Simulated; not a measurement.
# C₄H₇Cl: single points with varied inputs

Aim: run C₄H₇Cl under a spread of inputs, and see what each costs and gives.

Computed with an electronic-structure code, Gaussian basis. Level: the settings change from run to run.

## Step 1: The relaxed structure

An earlier PBE0-D4 in a triple-zeta def2 set relaxation fixed the geometry.

SMILES `C=C(Cl)CC`, 12 atoms, charge 0, spin multiplicity 1.

Atoms are counted from 1 here; the program's logs count them from 0.

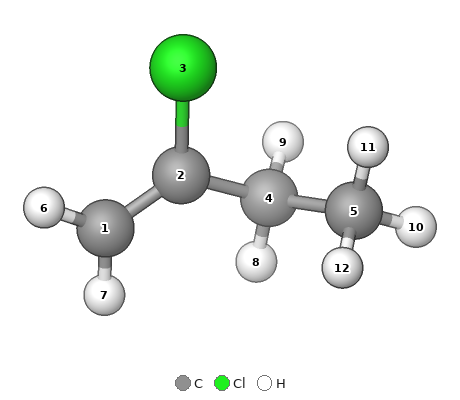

The structure; carbon grey, chlorine green, hydrogen white; atoms are numbered from 1 in the order of the file.

As a file:

| atom | x (Å) | y (Å) | z (Å) |
| --- | --- | --- | --- |
| C1 | -1.78034 | 0.84620 | 0.25467 |
| C2 | -0.51557 | 0.78862 | -0.13151 |
| Cl3 | 0.45090 | 2.23646 | -0.12922 |
| C4 | 0.20904 | -0.43429 | -0.58532 |
| C5 | 1.34776 | -0.84696 | 0.33840 |
| H6 | -2.24279 | 1.76940 | 0.57643 |
| H7 | -2.38061 | -0.05589 | 0.25010 |
| H8 | -0.52428 | -1.24165 | -0.66368 |
| H9 | 0.60020 | -0.25557 | -1.59258 |
| H10 | 1.84155 | -1.74283 | -0.04283 |
| H11 | 2.09539 | -0.05610 | 0.41726 |
| H12 | 0.97566 | -1.06248 | 1.34230 |

## Step 2: wB97X-V/def2-SVP

in.yaml reads:

```yaml
crystal:
  periodic: [false, false, false]
  atoms:
    - {symbol: C, position_ang: [-1.780344, 0.846197, 0.254668]}
    - {symbol: C, position_ang: [-0.515573, 0.788619, -0.131505]}
    - {symbol: Cl, position_ang: [0.450898, 2.236461, -0.129221]}
    - {symbol: C, position_ang: [0.209038, -0.434295, -0.585323]}
    - {symbol: C, position_ang: [1.347759, -0.846957, 0.338398]}
    - {symbol: H, position_ang: [-2.242787, 1.769401, 0.576429]}
    - {symbol: H, position_ang: [-2.380613, -0.055893, 0.250096]}
    - {symbol: H, position_ang: [-0.524275, -1.241650, -0.663683]}
    - {symbol: H, position_ang: [0.600196, -0.255570, -1.592580]}
    - {symbol: H, position_ang: [1.841553, -1.742833, -0.042835]}
    - {symbol: H, position_ang: [2.095388, -0.056103, 0.417257]}
    - {symbol: H, position_ang: [0.975658, -1.062479, 1.342298]}
basis:
  gaussian: {orbitals: def2-SVP}
hamiltonian: {xc: {name: wB97X-V}}
output: {forces: true}
```

Started as:

```console
dft run in.yaml --threads 4 --pin off --events-out ev --progress --plain --max-ram 10444MiB
```

Log (excerpt; [...] marks lines left out):

```text
Functional definition: wB97X-V
  name "wB97X-V"
  cite "Mardirossian & Head-Gordon, Phys. Chem. Chem. Phys. 16, 9904 (2014) doi:10.1039/C3CP54374A"
  cite "Becke, J. Chem. Phys. 107, 8554 (1997) doi:10.1063/1.475007"
  cite "Vydrov & Van Voorhis, J. Chem. Phys. 133, 244103 (2010) doi:10.1063/1.3521275"
[...]
      + integral(e_c_pw_opposite_spin*poly(b97_u_opposite, cos0, cos1)) + vv10(b, c)
1106 factors; integrals over basis functions are off by at most 1.4e-3 eV
293 factors; integrals over basis functions are off by at most 9.1e-6 eV
[...]
mean field -16774.45908245 eV, -616.4500011434 hartree, gradient 3.3e-5 eV, S^2 0.000000; 0 other end points of the search recorded, 0 dependent functions left out
[...]
reference -16774.45908085 eV, -616.4500010843 hartree; 24, 24 occupied and 85, 85 virtual orbitals, 1106 factors
Total energy: -16774.45908085 eV, -616.4500010843 hartree
Atom 0 at    -1.780344     0.846197     0.254668 Å, force    -0.258091    -0.041387     0.077677 eV/Å
Atom 1 at    -0.515573     0.788619    -0.131505 Å, force     0.234984     0.179369    -0.073893 eV/Å
Atom 2 at     0.450898     2.236461    -0.129221 Å, force     0.171259     0.206856     0.004710 eV/Å
Atom 3 at     0.209038    -0.434295    -0.585323 Å, force     0.133673    -0.118021     0.053400 eV/Å
Atom 4 at     1.347759    -0.846957     0.338398 Å, force    -0.082784     0.005066    -0.088103 eV/Å
Atom 5 at    -2.242787     1.769401     0.576429 Å, force    -0.158894     0.376542     0.121246 eV/Å
Atom 6 at    -2.380613    -0.055893     0.250096 Å, force    -0.228473    -0.330484    -0.000026 eV/Å
Atom 7 at    -0.524275    -1.241650    -0.663683 Å, force    -0.206159    -0.250785    -0.041741 eV/Å
Atom 8 at     0.600196    -0.255570    -1.592580 Å, force     0.099447     0.061218    -0.304955 eV/Å
Atom 9 at     1.841553    -1.742833    -0.042835 Å, force     0.170168    -0.289610    -0.105456 eV/Å
Atom 10 at     2.095388    -0.056103     0.417257 Å, force     0.239054     0.272749     0.025286 eV/Å
Atom 11 at     0.975658    -1.062479     1.342298 Å, force    -0.114185    -0.071511     0.331855 eV/Å
Dipole moment:    -0.101018    -0.301449    -0.017461 e Å
```

It took 4.7 s on 4 threads of Arm Neoverse V1, shared host; peak memory 0.31 GiB.

Largest force 0.426 eV/Å, dipole 1.53 D.

## Step 3: wB97X-V/def2-TZVPP

Options: charge -1, multiplicity 2, coordinates scaled by 1.05, density fitting with def2-universal-jkfit.

in.yaml reads:

```yaml
crystal:
  periodic: [false, false, false]
  atoms:
    - {symbol: C, position_ang: [-1.869362, 0.888507, 0.267402]}
    - {symbol: C, position_ang: [-0.541352, 0.828050, -0.138080]}
    - {symbol: Cl, position_ang: [0.473443, 2.348284, -0.135682]}
    - {symbol: C, position_ang: [0.219490, -0.456010, -0.614589]}
    - {symbol: C, position_ang: [1.415147, -0.889305, 0.355318]}
    - {symbol: H, position_ang: [-2.354926, 1.857871, 0.605251]}
    - {symbol: H, position_ang: [-2.499643, -0.058688, 0.262600]}
    - {symbol: H, position_ang: [-0.550489, -1.303733, -0.696867]}
    - {symbol: H, position_ang: [0.630206, -0.268348, -1.672209]}
    - {symbol: H, position_ang: [1.933630, -1.829974, -0.044977]}
    - {symbol: H, position_ang: [2.200158, -0.058908, 0.438120]}
    - {symbol: H, position_ang: [1.024441, -1.115602, 1.409413]}
basis:
  gaussian: {orbitals: def2-TZVPP, fitting: {mean_field: def2-universal-jkfit}}
total_charge: -1
magnetization: {spin_polarized: true, initial_magnetization: 1}
hamiltonian: {xc: {name: wB97X-V}}
```

Launched as before.

Log (excerpt; [...] marks lines left out):

```text
Functional definition: wB97X-V
  name "wB97X-V"
  cite "Mardirossian & Head-Gordon, Phys. Chem. Chem. Phys. 16, 9904 (2014) doi:10.1039/C3CP54374A"
  cite "Becke, J. Chem. Phys. 107, 8554 (1997) doi:10.1063/1.475007"
  cite "Vydrov & Van Voorhis, J. Chem. Phys. 133, 244103 (2010) doi:10.1063/1.3521275"
[...]
      + integral(e_c_pw_opposite_spin*poly(b97_u_opposite, cos0, cos1)) + vv10(b, c)
554 factors; integrals over basis functions are off by at most 1.4e0 eV
554 factors; integrals over basis functions are off by at most 9.0e-7 eV
[...]
mean field -16781.33491033 eV, -616.7026831573 hartree, gradient 3.3e-5 eV, S^2 0.755020; 2 other end points of the search recorded, 0 dependent functions left out
reference -16781.33490854 eV, -616.7026830915 hartree; 25, 24 occupied and 239, 240 virtual orbitals, 554 factors
Total energy: -16781.33490854 eV, -616.7026830915 hartree
```

Wall time 19 s (4 threads of Arm Neoverse V1, shared host); peak memory 0.99 GiB.

⟨S²⟩ 0.755.

## Step 4: r2SCAN50/cc-pVDZ

Set apart from the defaults: a point charge of -1.00 e beside it, relativity set to none.

in.yaml reads:

```yaml
crystal:
  periodic: [false, false, false]
  atoms:
    - {symbol: C, position_ang: [-1.780344, 0.846197, 0.254668]}
    - {symbol: C, position_ang: [-0.515573, 0.788619, -0.131505]}
    - {symbol: Cl, position_ang: [0.450898, 2.236461, -0.129221]}
    - {symbol: C, position_ang: [0.209038, -0.434295, -0.585323]}
    - {symbol: C, position_ang: [1.347759, -0.846957, 0.338398]}
    - {symbol: H, position_ang: [-2.242787, 1.769401, 0.576429]}
    - {symbol: H, position_ang: [-2.380613, -0.055893, 0.250096]}
    - {symbol: H, position_ang: [-0.524275, -1.241650, -0.663683]}
    - {symbol: H, position_ang: [0.600196, -0.255570, -1.592580]}
    - {symbol: H, position_ang: [1.841553, -1.742833, -0.042835]}
    - {symbol: H, position_ang: [2.095388, -0.056103, 0.417257]}
    - {symbol: H, position_ang: [0.975658, -1.062479, 1.342298]}
basis:
  gaussian: {orbitals: cc-pVDZ, point_charges: [{charge: -1.00, position_ang: [4.775, 0.079, 0.995]}]}
hamiltonian: {xc: {name: r2SCAN50}, pseudopotentials: {relativity: none}}
```

The command is unchanged.

Log (excerpt; [...] marks lines left out):

```text
Functional definition: r2SCAN50
  name "r2SCAN50"
  cite "Bursch, Neugebauer, Ehlert & Grimme, J. Chem. Phys. 156, 134105 (2022) doi:10.1063/5.0086040"
  cite "Furness, Kaplan, Ning, Perdew & Sun, J. Phys. Chem. Lett. 11, 8208 (2020) doi:10.1021/acs.jpclett.0c02405"
  cite "Furness, Kaplan, Ning, Perdew & Sun, J. Phys. Chem. Lett. 11, 9248 (2020) doi:10.1021/acs.jpclett.0c03077"
  parent r2scan
[...]
1021 factors; integrals over basis functions are off by at most 1.0e-3 eV
[...]
mean field -16780.75820920 eV, -616.6814897817 hartree, gradient 4.3e-5 eV, S^2 0.000000; 0 other end points of the search recorded, 0 dependent functions left out
reference -16780.75821472 eV, -616.6814899844 hartree; 24, 24 occupied and 85, 85 virtual orbitals, 1021 factors
Total energy: -16780.75821472 eV, -616.6814899844 hartree
```

It took 2.5 s on 4 threads of Arm Neoverse V1, shared host.

## Step 5: r2SCAN0/def2-mTZVP

Options: atoms shaken by 0.15 Å, a grid of angular degree 47, the search for lower states set to light.

in.yaml reads:

```yaml
crystal:
  periodic: [false, false, false]
  atoms:
    - {symbol: C, position_ang: [-1.852085, 0.747234, 0.335839]}
    - {symbol: C, position_ang: [-0.626798, 0.577969, 0.050104]}
    - {symbol: Cl, position_ang: [0.590336, 2.186454, -0.031855]}
    - {symbol: C, position_ang: [0.147592, -0.553188, -0.708048]}
    - {symbol: C, position_ang: [1.398277, -0.799352, 0.340019]}
    - {symbol: H, position_ang: [-2.082619, 1.615620, 0.535382]}
    - {symbol: H, position_ang: [-2.143638, -0.121166, 0.089459]}
    - {symbol: H, position_ang: [-0.496515, -1.165337, -0.770371]}
    - {symbol: H, position_ang: [0.677705, -0.145261, -1.395990]}
    - {symbol: H, position_ang: [2.215348, -1.800346, -0.186879]}
    - {symbol: H, position_ang: [1.879077, -0.182222, 0.537494]}
    - {symbol: H, position_ang: [0.998357, -1.272973, 1.520126]}
basis:
  gaussian: {orbitals: def2-mTZVP, final_grid: {core_spheres: 20, valence_spheres: 16, degree: 47}}
hamiltonian: {xc: {name: r2SCAN0}}
scf: {lower_state_search: light}
output: {forces: true}
```

The command is unchanged.

Log (excerpt; [...] marks lines left out):

```text
Functional definition: r2SCAN0
  name "r2SCAN0"
  cite "Bursch, Neugebauer, Ehlert & Grimme, J. Chem. Phys. 156, 134105 (2022) doi:10.1063/5.0086040"
  cite "Furness, Kaplan, Ning, Perdew & Sun, J. Phys. Chem. Lett. 11, 8208 (2020) doi:10.1021/acs.jpclett.0c02405"
  cite "Furness, Kaplan, Ning, Perdew & Sun, J. Phys. Chem. Lett. 11, 9248 (2020) doi:10.1021/acs.jpclett.0c03077"
  parent r2scan
[...]
1139 factors; integrals over basis functions are off by at most 9.6e-4 eV
[...]
mean field -16773.35490086 eV, -616.4094232184 hartree, gradient 2.8e-5 eV, S^2 0.000000; 0 other end points of the search recorded, 0 dependent functions left out
[...]
reference -16773.35491030 eV, -616.4094235652 hartree; 24, 24 occupied and 95, 95 virtual orbitals, 1139 factors
Total energy: -16773.35491030 eV, -616.4094235652 hartree
[...]
Atom 2 at     0.590336     2.186454    -0.031855 Å, force    -1.549010    -1.663222     0.456490 eV/Å
Atom 3 at     0.147592    -0.553188    -0.708048 Å, force     6.935595     8.525437    10.534960 eV/Å
Atom 4 at     1.398277    -0.799352     0.340019 Å, force   -14.094976   -23.998354    -4.264499 eV/Å
Atom 5 at    -2.082619     1.615620     0.535382 Å, force    -3.870348     7.967678     2.385297 eV/Å
Atom 6 at    -2.143638    -0.121166     0.089459 Å, force    -4.780574    -5.836324    -1.057619 eV/Å
Atom 7 at    -0.496515    -1.165337    -0.770371 Å, force    -7.629507    -9.323396    -1.735645 eV/Å
Atom 8 at     0.677705    -0.145261    -1.395990 Å, force     2.166459     2.223072    -5.518796 eV/Å
Atom 9 at     2.215348    -1.800346    -0.186879 Å, force    -2.655059     3.234191     1.799838 eV/Å
Atom 10 at     1.879077    -0.182222     0.537494 Å, force    13.466078    18.274697     4.834002 eV/Å
Atom 11 at     0.998357    -1.272973     1.520126 Å, force     1.118085     1.299032    -3.910267 eV/Å
Dipole moment:    -0.329889    -0.463243    -0.119658 e Å
```

Run time: 3.5 s. Hardware: 4 threads of Arm Neoverse V1, shared host; peak memory 0.28 GiB.

Largest force 28.156 eV/Å, dipole 2.79 D.

## Step 6: PBE0-DH/def2-mTZVP

Set apart from the defaults: atoms shaken by 0.15 Å.

in.yaml reads:

```yaml
crystal:
  periodic: [false, false, false]
  atoms:
    - {symbol: C, position_ang: [-1.781387, 1.036235, 0.325116]}
    - {symbol: C, position_ang: [-0.567675, 0.745246, -0.260091]}
    - {symbol: Cl, position_ang: [0.704364, 2.085016, -0.097727]}
    - {symbol: C, position_ang: [-0.006673, -0.455507, -0.381942]}
    - {symbol: C, position_ang: [1.344498, -0.890381, 0.434956]}
    - {symbol: H, position_ang: [-2.473870, 1.569096, 0.666403]}
    - {symbol: H, position_ang: [-2.154197, -0.415555, 0.172090]}
    - {symbol: H, position_ang: [-0.588338, -1.103690, -0.664040]}
    - {symbol: H, position_ang: [0.497162, -0.440014, -1.690918]}
    - {symbol: H, position_ang: [1.737104, -1.425450, -0.206338]}
    - {symbol: H, position_ang: [2.060494, -0.002739, 0.346251]}
    - {symbol: H, position_ang: [1.154201, -1.165679, 1.215611]}
basis:
  gaussian: {orbitals: def2-mTZVP}
hamiltonian: {xc: {name: PBE0-DH}}
output: {forces: true}
```

Launched as before.

Log (excerpt; [...] marks lines left out):

```text
Functional definition: PBE0-DH
  name "PBE0-DH"
  cite "Brémond & Adamo, J. Chem. Phys. 135, 024106 (2011) doi:10.1063/1.3604569"
  cite "Perdew, Burke & Ernzerhof, Phys. Rev. Lett. 77, 3865 (1996) doi:10.1103/PhysRevLett.77.3865"
[...]
1140 factors; integrals over basis functions are off by at most 1.1e-3 eV
[...]
mean field -16764.17998547 eV, -616.0722512967 hartree, gradient 8.7e-6 eV, S^2 0.000000; 0 other end points of the search recorded, 0 dependent functions left out
9 core orbitals not correlated: weight in the atoms' cores, before any rotation towards them, 1.000 or more for the frozen orbitals, at most 0.000 for the correlated occupied ones
reference -16764.18000658 eV, -616.0722520726 hartree; 15, 15 occupied and 95, 95 virtual orbitals, 1140 factors
second order -24.06611195 eV of doubles, -0.00000000 eV of singles
[...]
Atom 2 at     0.704364     2.085016    -0.097727 Å, force    -0.866288    -0.110980    -0.638441 eV/Å
Atom 3 at    -0.006673    -0.455507    -0.381942 Å, force    12.098169     1.358910    -3.189415 eV/Å
Atom 4 at     1.344498    -0.890381     0.434956 Å, force    -1.014815    13.078690   -12.154829 eV/Å
Atom 5 at    -2.473870     1.569096     0.666403 Å, force    -5.018960     5.186888     2.488153 eV/Å
Atom 6 at    -2.154197    -0.415555     0.172090 Å, force    -0.214711     4.549173     0.943471 eV/Å
Atom 7 at    -0.588338    -1.103690    -0.664040 Å, force    -6.448081    -7.514255    -1.462969 eV/Å
Atom 8 at     0.497162    -0.440014    -1.690918 Å, force    -0.902523     0.337323     3.454012 eV/Å
Atom 9 at     1.737104    -1.425450    -0.206338 Å, force     3.815314    -6.538641    -5.334365 eV/Å
Atom 10 at     2.060494    -0.002739     0.346251 Å, force    -1.390003    -1.011870     0.973600 eV/Å
Atom 11 at     1.154201    -1.165679     1.215611 Å, force    -3.314896    -5.631112    15.564896 eV/Å
Dipole moment:    -0.148657    -0.403256     0.054346 e Å
```

Run time: 4.5 s. Hardware: 4 threads of Arm Neoverse V1, shared host; peak memory 0.31 GiB.

Largest force 17.884 eV/Å, dipole 2.08 D.

## Step 7: HSE06/x2c-TZVPPall

Set apart from the defaults: atoms shaken by 0.08 Å, D3(BJ) dispersion.

in.yaml reads:

```yaml
crystal:
  periodic: [false, false, false]
  atoms:
    - {symbol: C, position_ang: [-1.799249, 0.819818, 0.307192]}
    - {symbol: C, position_ang: [-0.530010, 0.782109, -0.087909]}
    - {symbol: Cl, position_ang: [0.517617, 2.296492, -0.114671]}
    - {symbol: C, position_ang: [0.379083, -0.360571, -0.435170]}
    - {symbol: C, position_ang: [1.449650, -0.853626, 0.333197]}
    - {symbol: H, position_ang: [-2.223461, 1.926272, 0.616752]}
    - {symbol: H, position_ang: [-2.451677, -0.080100, 0.158858]}
    - {symbol: H, position_ang: [-0.541983, -1.264425, -0.757665]}
    - {symbol: H, position_ang: [0.610712, -0.188461, -1.561695]}
    - {symbol: H, position_ang: [1.898029, -1.566309, -0.043562]}
    - {symbol: H, position_ang: [2.004879, 0.121231, 0.317538]}
    - {symbol: H, position_ang: [1.121933, -1.189736, 1.265538]}
basis:
  gaussian: {orbitals: x2c-TZVPPall}
hamiltonian: {xc: {name: HSE06}, dispersion: d3bj}
output: {forces: true}
```

The command is unchanged.

Log (excerpt; [...] marks lines left out):

```text
Functional definition: HSE06
  name "HSE06"
  cite "Heyd, Scuseria & Ernzerhof, J. Chem. Phys. 118, 8207 (2003) doi:10.1063/1.1564060"
  cite "Krukau, Vydrov, Izmaylov & Scuseria, J. Chem. Phys. 125, 224106 (2006) doi:10.1063/1.2404663"
  cite "Heyd & Scuseria, J. Chem. Phys. 120, 7274 (2004) doi:10.1063/1.1668634"
  cite "Ernzerhof & Perdew, J. Chem. Phys. 109, 3313 (1998) doi:10.1063/1.476928"
  cite "Perdew, Burke & Ernzerhof, Phys. Rev. Lett. 77, 3865 (1996) doi:10.1103/PhysRevLett.77.3865"
  parent pbe
[...]
  # The whole range is PBE's own exchange, as in plane waves. The composition of these papers is wPBEh.
[...]
1437 factors; their error is unknown
114 factors; integrals over basis functions are off by at most 3.5e-7 eV
[...]
Atom 2 at     0.517617     2.296492    -0.114671 Å, force    -1.075368    -0.716391     0.265427 eV/Å
Atom 3 at     0.379083    -0.360571    -0.435170 Å, force    -7.467172    -2.261790    -6.615077 eV/Å
Atom 4 at     1.449650    -0.853626     0.333197 Å, force    -1.983231     8.038141     3.784023 eV/Å
Atom 5 at    -2.223461     1.926272     0.616752 Å, force     0.784698    -3.275699    -0.895521 eV/Å
Atom 6 at    -2.451677    -0.080100     0.158858 Å, force     0.672120     1.050525     0.572954 eV/Å
Atom 7 at    -0.541983    -1.264425    -0.757665 Å, force     2.395321     1.988813     1.351880 eV/Å
Atom 8 at     0.610712    -0.188461    -1.561695 Å, force     0.385429     0.022188     1.813663 eV/Å
Atom 9 at     1.898029    -1.566309    -0.043562 Å, force     4.723766    -6.685259    -4.247443 eV/Å
Atom 10 at     2.004879     0.121231     0.317538 Å, force     0.864274    -1.231688     1.110585 eV/Å
Atom 11 at     1.121933    -1.189736     1.265538 Å, force    -0.310196     0.057136     1.970931 eV/Å
Dipole moment:    -0.098169    -0.352556    -0.016552 e Å
```

Run time: 5.5 s. Hardware: 4 threads of Arm Neoverse V1, shared host; peak memory 0.82 GiB.

Largest force 10.229 eV/Å, dipole 1.76 D.

## Step 8: rPW86-PBE/def2-mTZVPP

This run has atoms shaken by 0.15 Å, high accuracy.

in.yaml reads:

```yaml
crystal:
  periodic: [false, false, false]
  atoms:
    - {symbol: C, position_ang: [-1.864876, 0.784125, 0.032652]}
    - {symbol: C, position_ang: [-0.393939, 0.783348, -0.261938]}
    - {symbol: Cl, position_ang: [0.681935, 2.470979, -0.141283]}
    - {symbol: C, position_ang: [0.345135, -0.532093, -0.588772]}
    - {symbol: C, position_ang: [1.560401, -0.749846, 0.586971]}
    - {symbol: H, position_ang: [-2.206167, 1.712324, 0.526748]}
    - {symbol: H, position_ang: [-2.331263, -0.010487, 0.294978]}
    - {symbol: H, position_ang: [-0.371392, -1.298204, -0.621459]}
    - {symbol: H, position_ang: [0.480072, -0.614030, -1.359263]}
    - {symbol: H, position_ang: [1.819653, -1.963181, 0.069449]}
    - {symbol: H, position_ang: [2.097622, 0.076752, 0.558192]}
    - {symbol: H, position_ang: [0.619994, -1.169538, 1.579604]}
basis:
  gaussian: {orbitals: def2-mTZVPP}
hamiltonian: {xc: {name: rPW86-PBE}}
accuracy: high
```

The command is unchanged.

Log:

```text
Functional definition: rPW86-PBE
  name "rPW86-PBE"
  cite "Murray, Lee & Langreth, J. Chem. Theory Comput. 5, 2754 (2009) doi:10.1021/ct900365q"
  cite "Perdew, Burke & Ernzerhof, Phys. Rev. Lett. 77, 3865 (1996) doi:10.1103/PhysRevLett.77.3865"
  parent pbe
  exchange = rpw86_x
  correlation = pbe_c
3049 factors; integrals over basis functions are off by at most 2.1e-8 eV
mean field evaluation 1: about -16780.9578 eV, gradient 8.4e1 eV
mean field evaluation 2: about -16747.9155 eV, gradient 1.3e2 eV
mean field evaluation 4: about -16796.9286 eV, gradient 2.3e1 eV
mean field evaluation 8: about -16798.4655 eV, gradient 2.8e-1 eV
mean field evaluation 16: about -16798.4627 eV, gradient 8.2e-5 eV
mean field -16798.46273371 eV, -617.3321190570 hartree, gradient 8.0e-8 eV, S^2 0.000000; 0 other end points of the search recorded, 0 dependent functions left out
reference -16798.46274691 eV, -617.3321195420 hartree; 24, 24 occupied and 114, 114 virtual orbitals, 3049 factors
Total energy: -16798.46274691 eV, -617.3321195420 hartree
```

It took 7.5 s on 4 threads of Arm Neoverse V1, shared host; peak memory 0.63 GiB.

[end of part 1 of 2]
